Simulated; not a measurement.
# Ge: biaxial against axial strain

This session takes Ge and sets out to map the energy over biaxial and axial strain.

Method: DFT PBEsol, scalar-relativistic, plane waves, PAW.

**1. The starting structure**

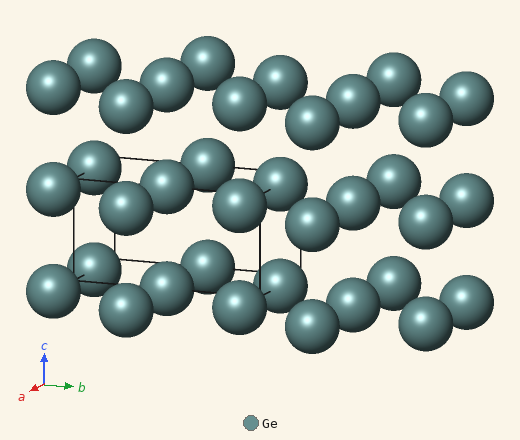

The starting structure, seen slightly off an axis (germanium teal). 2×2×2 cells are drawn. Atoms on the faces are drawn again on the opposite ones. The cell drawn here is the conventional one.

As a file:

```xyz
1
Lattice="1.3971 -2.6005 0.0000 1.3971 2.6005 0.0000 0.0000 0.0000 2.6982" Properties=species:S:1:pos:R:3 pbc="T T T"
Ge    1.3971    0.0000    0.0000
```

It goes back to an entry of the Materials Project, which need not be the stable form.

The cell is taken as given, not relaxed at this level.

**2. The reference cell**

The reference gives a free energy of -4253.2979 eV, pressure -4.09 GPa, largest force 0.000 eV/Å and gap on the mesh none (metal). It was computed beforehand with the settings of the runs below.

**3. Next: biaxial against axial strain**

The cell is strained by p along both x and y and by q along z, with fractional coordinates fixed.

**4. Point p = -0.050, q = -0.050**

Contents of input.yaml:

```yaml
crystal:
  lattice:
    - [1.32729155, -2.4704902, 0.0]
    - [1.32729155, 2.4704902, 0.0]
    - [0.0, 0.0, 2.56331945]
  atoms:
    - { symbol: Ge, position: [0.5, 0.5, 0.0] }
basis:
  ecutwfc: 420
kpoints:
  mp_grid: { grid: [20, 20, 18] }
hamiltonian:
  xc: pbesol
scf:
  occupations: { method: gaussian, width: 0.15 }
output:
  forces: true
  stress: true
  eigenvalues: true
```

Launch:

```sh
$ dft run input.yaml --threads 1 --pin off --max-ram 2560MiB --backend cpu --events-out ev --progress --plain --runs-dir out
```

Output, cut to the lines that bear on the results:

```text
Warning: RAYON_NUM_THREADS=1 ignored (pool sized by the plan → 1); use --threads N
[...]
Pseudopotentials: kind: paw
Pseudopotential: Ge, paw, valence charge 14, recommended cutoff 420 eV (normal), Ge.paw
Functional definition: PBEsol
[...]
Crystal: 1 atoms, lattice volume = 16.811 Å³
Basis set: ecut = 420 eV, 337 PW (Γ), exchange–correlation on 40×40×36 points (8 copies of the dense FFT grid, shifted against one another)
Bands: 11, of which v1, the nominal top of the filled ones, is band 7 counted from 1 (6 counted from 0)
Symmetry: 8 space group operations
Space group: Cmmm (ITA 65), of the structure as read, at distance tolerance 2.6e-5 Å
k-points: 1110 of 7200
[...]
SCF iter   6: F=-4253.271722 eV  HF=-4253.271722 eV  |F-HF|=2.58e-10  |Δ(HF+E_count)|=   9.65e-9  Δρ=1.37e-6  dr2=1.58e-10  ethr=1.28e-10  ⟨swp⟩=2.1  Hψ=41428  notcnv=0
[...]
SCF converged after 6 iterations
Free energy (F): -4253.271722 eV
[...]
E sigma→0 (E₀):  -4253.269453 eV
Entropy (-TS):   -0.004538 eV (-4.538 meV/atom)
Fermi energy:    12.694421 eV
[...]
--- Forces (eV/Å), atoms counted from 1 ---
  atom   1  Ge     0.00000000     0.00000000     0.00000000
[...]
--- Stress (GPa, compression-positive) ---
       11.112985      -0.000000      -0.000000
       -0.000000       6.679636      -0.000000
       -0.000000      -0.000000       8.797624
  P = ⅓ Tr σ = 8.8634 GPa (88.634 kbar)
--- Band table (eV; the first three rows and the last of 1110) ---
  k-point 0: bands = ["-12.2469", "-12.1347", "-12.0571", "-11.9064", "-11.8860", "-1.5809", "20.1471", "20.9032", "22.6930", "23.4107", "26.0613"]
[...]
```

Wall time 8.2 s (1 thread of Intel Xeon Platinum 8488C (Sapphire Rapids), shared host); peak memory 0.54 GiB.

**5. p = -0.050, q = 0.000**

Changes to input.yaml since step 4:

```diff
@@ -4,3 +4,3 @@
     - [1.32729155, 2.4704902, 0.0]
-    - [0.0, 0.0, 2.56331945]
+    - [0.0, 0.0, 2.698231]
   atoms:
```

Launch:

```sh
$ dft run input.yaml --threads 1 --pin off --max-ram 2560MiB --backend cpu --events-out ev --progress --plain --runs-dir out
```

Output, cut to the lines that bear on the results:

```text
[...]
SCF converged after 6 iterations
Free energy (F): -4253.284463 eV
[...]
E sigma→0 (E₀):  -4253.282301 eV
Entropy (-TS):   -0.004325 eV (-4.325 meV/atom)
Fermi energy:    11.793434 eV
[...]
--- Forces (eV/Å), atoms counted from 1 ---
  atom   1  Ge    -0.00000000     0.00000000    -0.00000000
[...]
--- Stress (GPa, compression-positive) ---
        9.376750      -0.000000       0.000000
       -0.000000       5.498260      -0.000000
        0.000000      -0.000000      -2.978986
  P = ⅓ Tr σ = 3.9653 GPa (39.653 kbar)
--- Band table (eV; the first three rows and the last of 1110) ---
  k-point 0: bands = ["-13.0020", "-12.9443", "-12.8694", "-12.7399", "-12.7194", "-1.9790", "17.6273", "20.4877", "21.3659", "22.2910", "25.4490"]
[...]
```

Wall time 8.8 s (1 thread of Intel Xeon Platinum 8488C (Sapphire Rapids), shared host); peak memory 0.54 GiB.

**6. Point p = -0.050, q = 0.050**

Changes to input.yaml since step 5:

```diff
@@ -4,3 +4,3 @@
     - [1.32729155, 2.4704902, 0.0]
-    - [0.0, 0.0, 2.698231]
+    - [0.0, 0.0, 2.83314255]
   atoms:
```

Launch:

```sh
$ dft run input.yaml --threads 1 --pin off --max-ram 2560MiB --backend cpu --events-out ev --progress --plain --runs-dir out
```

Output, cut to the lines that bear on the results:

```text
[...]
SCF converged after 6 iterations
Free energy (F): -4253.247114 eV
[...]
E sigma→0 (E₀):  -4253.244919 eV
Entropy (-TS):   -0.004390 eV (-4.390 meV/atom)
Fermi energy:    11.028902 eV
[...]
--- Forces (eV/Å), atoms counted from 1 ---
  atom   1  Ge     0.00000000     0.00000000     0.00000000
[...]
--- Stress (GPa, compression-positive) ---
        8.413642       0.000000       0.000000
        0.000000       4.420236       0.000000
        0.000000       0.000000     -10.009300
  P = ⅓ Tr σ = 0.9415 GPa (9.415 kbar)
--- Band table (eV; the first three rows and the last of 1110) ---
  k-point 0: bands = ["-13.7268", "-13.6927", "-13.6224", "-13.5102", "-13.4890", "-2.3721", "15.4751", "19.4234", "20.0661", "21.8797", "24.9373"]
[...]
```

Wall time 8.4 s (1 thread of Intel Xeon Platinum 8488C (Sapphire Rapids), shared host); peak memory 0.56 GiB.

**7. p = 0.000, q = -0.050**

Changes to input.yaml since step 6:

```diff
@@ -2,5 +2,5 @@
   lattice:
-    - [1.32729155, -2.4704902, 0.0]
-    - [1.32729155, 2.4704902, 0.0]
-    - [0.0, 0.0, 2.83314255]
+    - [1.397149, -2.600516, 0.0]
+    - [1.397149, 2.600516, 0.0]
+    - [0.0, 0.0, 2.56331945]
   atoms:
```

Launch:

```sh
$ dft run input.yaml --threads 1 --pin off --max-ram 2560MiB --backend cpu --events-out ev --progress --plain --runs-dir out
```

Output, cut to the lines that bear on the results:

```text
[...]
SCF converged after 6 iterations
Free energy (F): -4253.292967 eV
[...]
E sigma→0 (E₀):  -4253.290414 eV
Entropy (-TS):   -0.005106 eV (-5.106 meV/atom)
Fermi energy:    11.019762 eV
[...]
--- Forces (eV/Å), atoms counted from 1 ---
  atom   1  Ge    -0.00000000     0.00000000    -0.00000000
[...]
--- Stress (GPa, compression-positive) ---
       -2.558336      -0.000000       0.000000
       -0.000000      -4.711413      -0.000000
        0.000000      -0.000000       6.149413
  P = ⅓ Tr σ = -0.3734 GPa (-3.734 kbar)
--- Band table (eV; the first three rows and the last of 1110) ---
  k-point 0: bands = ["-13.8169", "-13.6936", "-13.6421", "-13.5200", "-13.5024", "-2.3123", "17.7043", "19.1960", "19.3361", "21.8053", "23.4388"]
[...]
```

Wall time 8.9 s (1 thread of Intel Xeon Platinum 8488C (Sapphire Rapids), shared host); peak memory 0.56 GiB.

**8. p = 0.000, q = 0.050**

Changes to input.yaml since step 7:

```diff
@@ -4,3 +4,3 @@
     - [1.397149, 2.600516, 0.0]
-    - [0.0, 0.0, 2.56331945]
+    - [0.0, 0.0, 2.83314255]
   atoms:
```

Launch:

```sh
$ dft run input.yaml --threads 1 --pin off --max-ram 2560MiB --backend cpu --events-out ev --progress --plain --runs-dir out
```

Output, cut to the lines that bear on the results:

```text
[...]
SCF converged after 6 iterations
Free energy (F): -4253.251416 eV
[...]
E sigma→0 (E₀):  -4253.248808 eV
Entropy (-TS):   -0.005216 eV (-5.216 meV/atom)
Fermi energy:    9.516947 eV
[...]
--- Forces (eV/Å), atoms counted from 1 ---
  atom   1  Ge     0.00000000    -0.00000000     0.00000000
[...]
--- Stress (GPa, compression-positive) ---
       -3.626949      -0.000000       0.000000
       -0.000000      -5.138180      -0.000000
        0.000000      -0.000000     -10.196975
  P = ⅓ Tr σ = -6.3207 GPa (-63.207 kbar)
--- Band table (eV; the first three rows and the last of 1110) ---
  k-point 0: bands = ["-15.1365", "-15.1056", "-15.0566", "-14.9726", "-14.9554", "-2.9748", "14.7712", "16.9914", "18.5009", "18.5963", "22.1035"]
[...]
```

It took 9.5 s on 1 thread of Intel Xeon Platinum 8488C (Sapphire Rapids), shared host; peak memory 0.56 GiB.

**9. Point p = 0.050, q = -0.050**

Changes to input.yaml since step 8:

```diff
@@ -2,5 +2,5 @@
   lattice:
-    - [1.397149, -2.600516, 0.0]
-    - [1.397149, 2.600516, 0.0]
-    - [0.0, 0.0, 2.83314255]
+    - [1.46700645, -2.7305418, 0.0]
+    - [1.46700645, 2.7305418, 0.0]
+    - [0.0, 0.0, 2.56331945]
   atoms:
```

Launch:

```sh
$ dft run input.yaml --threads 1 --pin off --max-ram 2560MiB --backend cpu --events-out ev --progress --plain --runs-dir out
```

Output, cut to the lines that bear on the results:

```text
Warning: RAYON_NUM_THREADS=1 ignored (pool sized by the plan → 1); use --threads N
[...]
Pseudopotentials: kind: paw
Pseudopotential: Ge, paw, valence charge 14, recommended cutoff 420 eV (normal), Ge.paw
Functional definition: PBEsol
[...]
Crystal: 1 atoms, lattice volume = 20.536 Å³
Basis set: ecut = 420 eV, 401 PW (Γ), exchange–correlation on 48×48×36 points (8 copies of the dense FFT grid, shifted against one another)
[...]
Fermi energy:    9.597378 eV
[...]
--- Forces (eV/Å), atoms counted from 1 ---
  atom   1  Ge     0.00000000     0.00000000     0.00000000
[...]
--- Stress (GPa, compression-positive) ---
       -9.571357       0.000000       0.000000
        0.000000     -10.172132       0.000000
        0.000000       0.000000       3.629943
  P = ⅓ Tr σ = -5.3712 GPa (-53.712 kbar)
--- Band table (eV; the first three rows and the last of 1110) ---
  k-point 0: bands = ["-15.2164", "-15.0854", "-15.0515", "-14.9453", "-14.9294", "-2.9836", "14.9998", "16.2533", "18.5827", "19.6083", "21.3436"]
[...]
```

Run time: 10 s. Hardware: 1 thread of Intel Xeon Platinum 8488C (Sapphire Rapids), shared host; peak memory 0.58 GiB.

**10. p = 0.050, q = 0.000**

Changes to input.yaml since step 9:

```diff
@@ -4,3 +4,3 @@
     - [1.46700645, 2.7305418, 0.0]
-    - [0.0, 0.0, 2.56331945]
+    - [0.0, 0.0, 2.698231]
   atoms:
```

Launch:

```sh
$ dft run input.yaml --threads 1 --pin off --max-ram 2560MiB --backend cpu --events-out ev --progress --plain --runs-dir out
```

Output, cut to the lines that bear on the results:

```text
[...]
SCF converged after 6 iterations
Free energy (F): -4253.202598 eV
[...]
E sigma→0 (E₀):  -4253.199818 eV
Entropy (-TS):   -0.005560 eV (-5.560 meV/atom)
Fermi energy:    8.860741 eV
[...]
--- Forces (eV/Å), atoms counted from 1 ---
  atom   1  Ge     0.00000000     0.00000000     0.00000000
[...]
--- Stress (GPa, compression-positive) ---
       -9.892790       0.000000       0.000000
        0.000000     -10.561730       0.000000
        0.000000       0.000000      -4.486785
  P = ⅓ Tr σ = -8.3138 GPa (-83.138 kbar)
--- Band table (eV; the first three rows and the last of 1110) ---
  k-point 0: bands = ["-15.8149", "-15.7481", "-15.7146", "-15.6290", "-15.6137", "-3.2557", "14.7034", "15.9656", "16.1710", "18.9863", "20.4715"]
[...]
```

Run time: 10 s. Hardware: 1 thread of Intel Xeon Platinum 8488C (Sapphire Rapids), shared host; peak memory 0.59 GiB.

**11. p = 0.050, q = 0.050**

Changes to input.yaml since step 10:

```diff
@@ -4,3 +4,3 @@
     - [1.46700645, 2.7305418, 0.0]
-    - [0.0, 0.0, 2.698231]
+    - [0.0, 0.0, 2.83314255]
   atoms:
```

Launch:

```sh
$ dft run input.yaml --threads 1 --pin off --max-ram 2560MiB --backend cpu --events-out ev --progress --plain --runs-dir out
```

Output, cut to the lines that bear on the results:

```text
[...]
SCF converged after 6 iterations
Free energy (F): -4253.152792 eV
[...]
E sigma→0 (E₀):  -4253.150141 eV
Entropy (-TS):   -0.005301 eV (-5.301 meV/atom)
Fermi energy:    8.216196 eV
[...]
--- Forces (eV/Å), atoms counted from 1 ---
  atom   1  Ge    -0.00000000     0.00000000     0.00000000
[...]
--- Stress (GPa, compression-positive) ---
       -9.879901       0.000000       0.000000
        0.000000     -10.294242       0.000000
        0.000000       0.000000      -9.931040
  P = ⅓ Tr σ = -10.0351 GPa (-100.351 kbar)
--- Band table (eV; the first three rows and the last of 1110) ---
  k-point 0: bands = ["-16.4012", "-16.3694", "-16.3363", "-16.2680", "-16.2526", "-3.5318", "14.1169", "14.3939", "15.6626", "17.7967", "19.6308"]
[...]
```

It took 11 s on 1 thread of Intel Xeon Platinum 8488C (Sapphire Rapids), shared host; peak memory 0.6 GiB.

**12. p = -0.050, q = -0.025**

Changes to input.yaml since step 11:

```diff
@@ -2,5 +2,5 @@
   lattice:
-    - [1.46700645, -2.7305418, 0.0]
-    - [1.46700645, 2.7305418, 0.0]
-    - [0.0, 0.0, 2.83314255]
+    - [1.32729155, -2.4704902, 0.0]
+    - [1.32729155, 2.4704902, 0.0]
+    - [0.0, 0.0, 2.630775225]
   atoms:
```

Launch:

```sh
$ dft run input.yaml --threads 1 --pin off --max-ram 2560MiB --backend cpu --events-out ev --progress --plain --runs-dir out
```

Output, cut to the lines that bear on the results:

```text
[...]
SCF converged after 6 iterations
Free energy (F): -4253.286089 eV
[...]
E sigma→0 (E₀):  -4253.283906 eV
Entropy (-TS):   -0.004366 eV (-4.366 meV/atom)
Fermi energy:    12.231163 eV
[...]
--- Forces (eV/Å), atoms counted from 1 ---
  atom   1  Ge     0.00000000     0.00000000     0.00000000
[...]
--- Stress (GPa, compression-positive) ---
       10.149723       0.000000       0.000000
        0.000000       6.275987       0.000000
        0.000000       0.000000       2.018762
  P = ⅓ Tr σ = 6.1482 GPa (61.482 kbar)
--- Band table (eV; the first three rows and the last of 1110) ---
  k-point 0: bands = ["-12.6274", "-12.5463", "-12.4699", "-12.3305", "-12.3108", "-1.7806", "18.8366", "20.6970", "22.3893", "22.4931", "25.7366"]
[...]
```

It took 8.2 s on 1 thread of Intel Xeon Platinum 8488C (Sapphire Rapids), shared host; peak memory 0.54 GiB.

**13. Point p = -0.050, q = 0.025**

Changes to input.yaml since step 12:

```diff
@@ -4,3 +4,3 @@
     - [1.32729155, 2.4704902, 0.0]
-    - [0.0, 0.0, 2.630775225]
+    - [0.0, 0.0, 2.765686775]
   atoms:
@@ -19 +19,5 @@
   eigenvalues: true
+  write_density: true
+  write_potential: true
+  elf: true
+  volumetric_format: npy
```

Launch:

```sh
$ dft run input.yaml --threads 1 --pin off --max-ram 2560MiB --backend cpu --events-out ev --progress --plain --runs-dir out
```

Output, cut to the lines that bear on the results:

```text
[...]
SCF converged after 6 iterations
Free energy (F): -4253.270588 eV
[...]
E sigma→0 (E₀):  -4253.268438 eV
Entropy (-TS):   -0.004299 eV (-4.299 meV/atom)
Fermi energy:    11.395603 eV
[...]
--- Forces (eV/Å), atoms counted from 1 ---
  atom   1  Ge     0.00000000     0.00000000     0.00000000
[...]
--- Stress (GPa, compression-positive) ---
        8.758431       0.000000       0.000000
        0.000000       4.871425       0.000000
        0.000000       0.000000      -6.883475
  P = ⅓ Tr σ = 2.2488 GPa (22.488 kbar)
--- Band table (eV; the first three rows and the last of 1110) ---
  k-point 0: bands = ["-13.3690", "-13.3267", "-13.2538", "-13.1332", "-13.1122", "-2.1761", "16.5097", "20.2771", "20.3727", "22.0864", "25.1851"]
[...]
```

It took 11 s on 1 thread of Intel Xeon Platinum 8488C (Sapphire Rapids), shared host; peak memory 0.54 GiB.

The maps below are laid out on this run's own conventional cell (a, b, c = 2.655, 4.941, 2.766 Å).

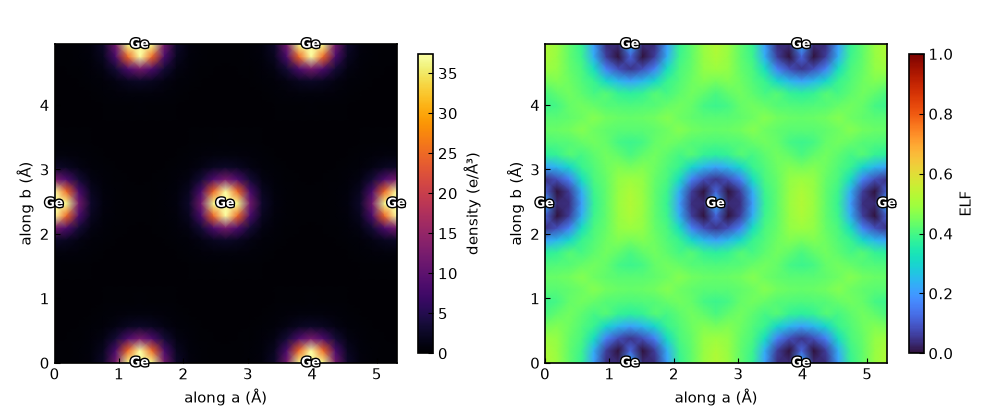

Density (left) and ELF (right) in a lattice plane of the grid's cell (edges 2.65 and 4.94 Å, at 0.000 of the third edge), which holds Ge. Only atoms in the plane are labelled; the density scale stops at 37.41 e/Å³. Both are smooth fields of the valence electrons: close to the nuclei they are not physical.

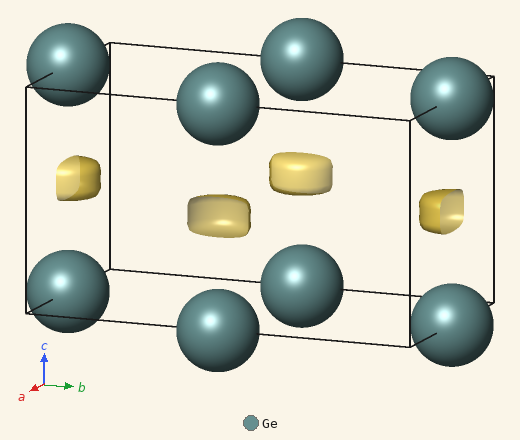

Surface of ELF = 0.56, drawn in one cell.

The highest ELF values outside the cores: 0.62 on the Ge–Ge line, 1.4 Å from Ge.

**14. Point p = -0.025, q = -0.050**

Changes to input.yaml since step 13:

```diff
@@ -2,5 +2,5 @@
   lattice:
-    - [1.32729155, -2.4704902, 0.0]
-    - [1.32729155, 2.4704902, 0.0]
-    - [0.0, 0.0, 2.765686775]
+    - [1.362220275, -2.5355031, 0.0]
+    - [1.362220275, 2.5355031, 0.0]
+    - [0.0, 0.0, 2.56331945]
   atoms:
```

Launch:

```sh
$ dft run input.yaml --threads 1 --pin off --max-ram 2560MiB --backend cpu --events-out ev --progress --plain --runs-dir out
```

Output, cut to the lines that bear on the results:

```text
Warning: RAYON_NUM_THREADS=1 ignored (pool sized by the plan → 1); use --threads N
[...]
Pseudopotentials: kind: paw
Pseudopotential: Ge, paw, valence charge 14, recommended cutoff 420 eV (normal), Ge.paw
Functional definition: PBEsol
[...]
Crystal: 1 atoms, lattice volume = 17.707 Å³
Basis set: ecut = 420 eV, 349 PW (Γ), exchange–correlation on 40×40×36 points (8 copies of the dense FFT grid, shifted against one another)
[...]
Fermi energy:    11.825889 eV
[...]
--- Forces (eV/Å), atoms counted from 1 ---
  atom   1  Ge     0.00000000     0.00000000     0.00000000
[...]
--- Stress (GPa, compression-positive) ---
        3.034332      -0.000000       0.000000
       -0.000000       0.114028      -0.000000
        0.000000      -0.000000       7.622060
  P = ⅓ Tr σ = 3.5901 GPa (35.901 kbar)
--- Band table (eV; the first three rows and the last of 1110) ---
  k-point 0: bands = ["-13.0535", "-12.9359", "-12.8726", "-12.7377", "-12.7190", "-1.9550", "19.2357", "19.7339", "20.8678", "22.6819", "24.6528"]
[...]
```

Wall time 12 s (1 thread of Intel Xeon Platinum 8488C (Sapphire Rapids), shared host); peak memory 0.54 GiB.

Axes a, b and c in the maps are those of this run's conventional cell (a, b, c = 2.724, 5.071, 2.563 Å).

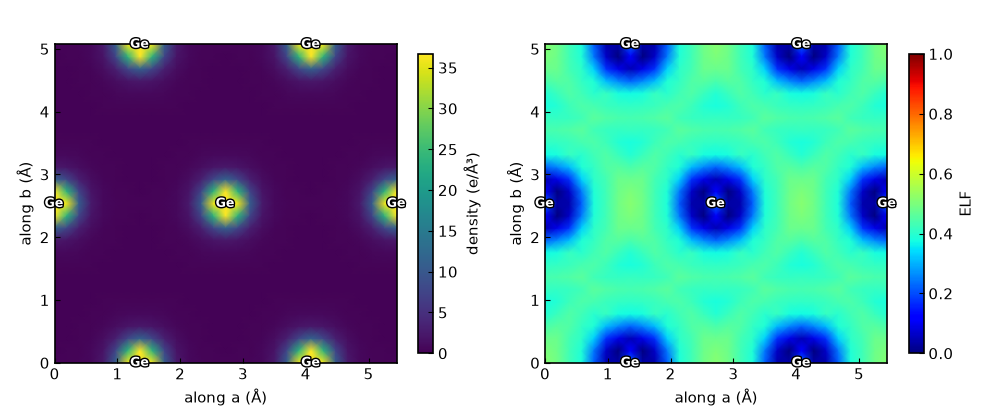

Density (left) and ELF (right) in a lattice plane of the grid's cell (edges 2.72 and 5.07 Å, at 0.000 of the third edge), which holds Ge. Only atoms in the plane are labelled; the density scale stops at 36.69 e/Å³. Both are smooth fields of the valence electrons: close to the nuclei they are not physical.

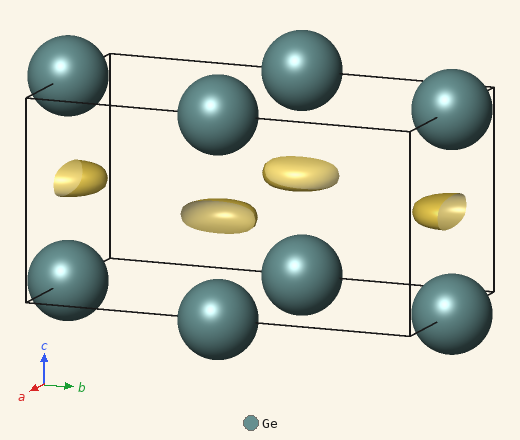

Surface of ELF = 0.58, drawn in one cell.

Outside the cores ELF peaks at 0.64 on the Ge–Ge line, 1.3 Å from Ge.

(Part 1 of 3 ends here.)
